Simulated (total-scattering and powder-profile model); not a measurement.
# Peak widths in the powder pattern of Cu₂Pb₆Bi₈S₁₉: size and strain

Cu₂Pb₆Bi₈S₁₉ in the monoclinic space group C2/m, with a = 27.637 Å, b = 4.050 Å, c = 20.741 Å and β = 131.3°. The lines were simulated for X-rays of 0.3542 Å with everything equal but the crystallites: large ones, ones of 100 nm and 5 nm, and ones with a microstrain of 0.4 %. The left panel shows the shape that the simulation gives one line, without its neighbours; the right one shows the widths of all lines.

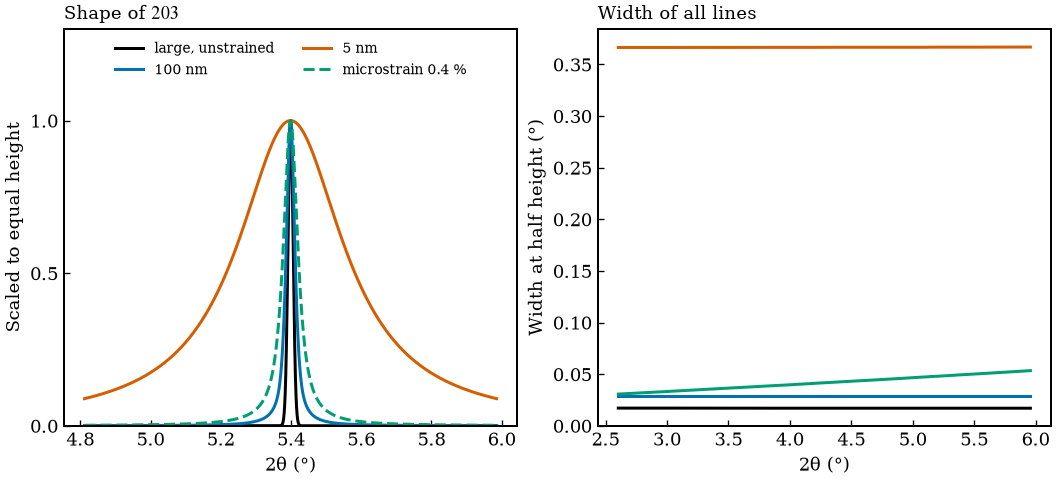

(203) at 5.4° is 0.017° wide for large, unstrained crystallites, which is the instrument's share, and 0.367° for crystallites of 5 nm. Scherrer's formula D = 0.9λ/(β cos θ), with the difference of 0.350° as β, gives 5.2 nm, close to the 5 nm put in. Microstrain, a spread of the lattice constants, broadens lines by 4ε tan θ and so acts most at high angles, while the size broadens them by 1/cos θ, nearly evenly at low angles. That difference tells the two apart.
